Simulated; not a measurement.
# Al2O3: an energy map of one atom, part 3 of 3

Aim: for Al2O3, map the energy of atom 4 (O) over a plane.

DFT LDA, scalar-relativistic, plane waves, PAW. The steps go on from the part before.

## (26) p = -0.150, q = 0.150

Input file input.yaml:

```yaml
crystal:
  lattice:
    - [1.500843248, 0.8665122532, 5.76671378]
    - [-1.500843248, 0.8665122532, 5.76671378]
    - [0.0, -1.7330245065, 5.76671378]
  atoms:
    - { symbol: Al, position: [0.80706128, 0.80706128, 0.80706128] }
    - { symbol: Al, position: [0.30673961, 0.30673961, 0.30673961] }
    - { symbol: O, position: [0.97182741, 0.97182741, 0.97182741] }
    - { symbol: O, position: [0.3976950251, 0.3976950251, 0.4842489079] }
    - { symbol: O, position: [0.19349481, 0.19349481, 0.19349481] }
basis:
  ecutwfc: 300.0
kpoints:
  mp_grid: { grid: [12, 12, 12] }
hamiltonian:
  xc: lda
scf:
  occupations: { method: gaussian, width: 0.05 }
output:
  forces: true
  stress: true
  eigenvalues: true
```

Run with:

```
$ dft run input.yaml --threads 1 --pin off --max-ram 2560MiB --backend cpu --events-out ev --progress --plain --runs-dir out
```

Standard output, cut to the lines that bear on the results:

```text
[...]
SCF converged after 6 iterations
Free energy (F): -2697.496686 eV
[...]
E sigma→0 (E₀):  -2697.496686 eV
Fermi energy:    9.536646 eV
[...]
--- Forces (eV/Å), atoms counted from 1 ---
  atom   1  Al     0.00000000    -0.68273833     1.45140013
  atom   2  Al     0.00000000    -0.19349673    -0.40184561
  atom   3  O      0.00000000    -0.22685880     0.79175372
[...]
--- Stress (GPa, compression-positive) ---
       -1.407765      -0.000000      -0.000000
       -0.000000       3.064944      -2.675216
       -0.000000      -2.675215      -3.767098
  P = ⅓ Tr σ = -0.7033 GPa (-7.033 kbar)
--- Band table (eV; the first three rows and the last of 476) ---
  k-point 0: bands = ["-12.3192", "-10.6609", "-8.8107", "2.7735", "2.8988", "3.2890", "3.3001", "5.3130", "5.5070", "6.5064", "6.9573", "7.5829", "11.4904", "14.9988", "15.4760", "19.5387"]
[...]
```

Run time: 24 s. Hardware: 1 thread of Intel Xeon at 2.70GHz, shared host; peak memory 0.52 GiB.

## (27) p = 0.150, q = -0.150

Changes to input.yaml since step 26:

```diff
@@ -9,3 +9,3 @@
     - { symbol: O, position: [0.97182741, 0.97182741, 0.97182741] }
-    - { symbol: O, position: [0.3976950251, 0.3976950251, 0.4842489079] }
+    - { symbol: O, position: [0.4380567149, 0.4380567149, 0.3515028321] }
     - { symbol: O, position: [0.19349481, 0.19349481, 0.19349481] }
```

Run with:

```
$ dft run input.yaml --threads 1 --pin off --max-ram 2560MiB --backend cpu --events-out ev --progress --plain --runs-dir out
```

Standard output, cut to the lines that bear on the results:

```text
[...]
SCF converged after 6 iterations
Free energy (F): -2697.505137 eV
[...]
E sigma→0 (E₀):  -2697.505137 eV
Fermi energy:    9.525562 eV
[...]
--- Forces (eV/Å), atoms counted from 1 ---
  atom   1  Al     0.00000000     0.23239899    -0.78483043
  atom   2  Al     0.00000000     0.10788264    -0.63398768
  atom   3  O      0.00000000     0.33151715    -1.05857510
[...]
--- Stress (GPa, compression-positive) ---
        0.754919      -0.000000      -0.000000
       -0.000000      -7.749787      -0.169634
       -0.000000      -0.169635      -1.313390
  P = ⅓ Tr σ = -2.7694 GPa (-27.694 kbar)
--- Band table (eV; the first three rows and the last of 476) ---
  k-point 0: bands = ["-12.0798", "-10.2304", "-9.4142", "2.0496", "3.1171", "3.8976", "3.9157", "5.4029", "5.4808", "6.2616", "6.8290", "7.4344", "11.6167", "14.6993", "15.3522", "19.8216"]
[...]
```

Wall time 34 s (1 thread of Intel Xeon at 2.70GHz, shared host); peak memory 0.52 GiB.

## (28) At p = 0.150, q = 0.150

Changes to input.yaml since step 27:

```diff
@@ -9,3 +9,3 @@
     - { symbol: O, position: [0.97182741, 0.97182741, 0.97182741] }
-    - { symbol: O, position: [0.4380567149, 0.4380567149, 0.3515028321] }
+    - { symbol: O, position: [0.4553976137, 0.4553976137, 0.3688437309] }
     - { symbol: O, position: [0.19349481, 0.19349481, 0.19349481] }
```

Run with:

```
$ dft run input.yaml --threads 1 --pin off --max-ram 2560MiB --backend cpu --events-out ev --progress --plain --runs-dir out
```

Standard output, cut to the lines that bear on the results:

```text
Warning: basis.ecutwfc = 300 eV is below the records' recommended 420 eV, and the density's cutoff is lower with it unless basis.ecutrho_ratio is high enough to keep the records' density cutoff: compare with a run at a higher cutoff
Warning: RAYON_NUM_THREADS=1 ignored (pool sized by the plan → 1); use --threads N
[...]
Pseudopotentials: kind: paw
Pseudopotential: Al, paw, valence charge 3, recommended cutoff 420 eV (normal), Al.paw
Pseudopotential: O, paw, valence charge 6, recommended cutoff 420 eV (normal), O.paw
Functional definition: SPW92
[...]
  atom   3  O      0.00000000     0.17629687     0.79946073
  atom   4  O      0.00000000    -2.13738270    -3.18308960
  atom   5  O      0.00000000     0.37651969     1.22493198
[...]
--- Stress (GPa, compression-positive) ---
        2.619756      -0.000000      -0.000000
       -0.000000      -0.325622       4.262745
       -0.000000       4.262745      -3.608840
  P = ⅓ Tr σ = -0.4382 GPa (-4.382 kbar)
--- Band table (eV; the first three rows and the last of 476) ---
  k-point 0: bands = ["-12.3205", "-10.6623", "-8.8145", "2.7718", "2.8965", "3.2876", "3.2961", "5.3422", "5.4768", "6.4963", "6.9749", "7.5704", "11.4899", "14.9932", "15.4767", "19.5017"]
[...]
```

Run time: 24 s. Hardware: 1 thread of Intel Xeon at 2.70GHz, shared host; peak memory 0.52 GiB.

## (29) All points together

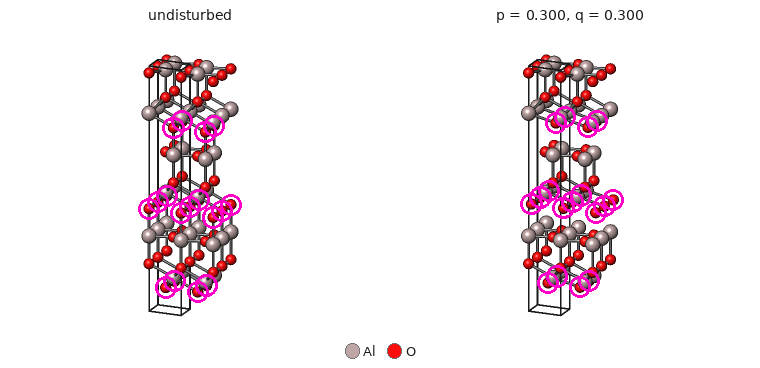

The undisturbed cell and the costliest point of the scan, at one scale, with neighbouring cells. Atom 4 and its images are ringed.

Energy above the undisturbed cell in eV/cell; points alike by symmetry are filled in, and a dash was not computed:

```
 p \ q  -0.300  -0.150  0.000  0.150  0.300
-0.300   1.352   0.509  0.335  0.671  1.427
-0.150   1.248   0.330  0.088  0.341  0.986
 0.000   1.220   0.271  0.000  0.216  0.815
 0.150   1.242   0.332  0.102  0.369  1.031
 0.300   1.313   0.532  0.446  0.899  1.801
```

Pressure in GPa:

```csv
p \ q,-0.300,-0.150,0.000,0.150,0.300
-0.300,4.0,-1.5,-1.7,2.4,9.4
-0.150,3.7,-2.9,-4.0,-0.7,5.6
0.000,3.6,-3.5,-4.9,-2.0,4.1
0.150,3.8,-2.8,-3.8,-0.4,6.0
0.300,4.5,-0.4,0.0,4.6,12.4
```

Gap on the mesh in eV:

| p \ q | -0.300 | -0.150 | 0.000 | 0.150 | 0.300 |
| --- | --- | --- | --- | --- | --- |
| -0.300 | 3.56 | 3.92 | 3.96 | 3.74 | 3.28 |
| -0.150 | 3.86 | 4.17 | 4.13 | 3.91 | 3.58 |
| 0.000 | 3.99 | 4.25 | 4.18 | 3.95 | 3.65 |
| 0.150 | 3.88 | 4.18 | 4.13 | 3.92 | 3.63 |
| 0.300 | 3.64 | 4.02 | 4.01 | 3.85 | 3.58 |

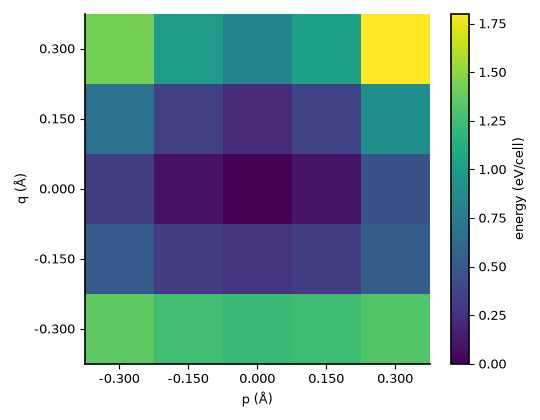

The energy map; blank cells were not computed.

## (30) Outcome

The summary covers parts 1 to 3.

| quantity | value |
| --- | --- |
| highest point | 1.801 eV/cell at (p, q) = (0.300, 0.300) |
| lowest point away from the origin | 0.088 eV/cell at (-0.150, 0.000) |

In words: Cutoff, mesh or smearing here differ from converged choices, so read the numbers with care. No computed point lies below the origin. Read as harmonic, the points at ±0.150 Å give force constants of 8.43 eV/Å² along p and 21.68 eV/Å² along q: the atom moves more easily along p. The gap on the mesh runs from 3.28 to 4.25 eV over the map. The settings are coarse, so take the values as rough.
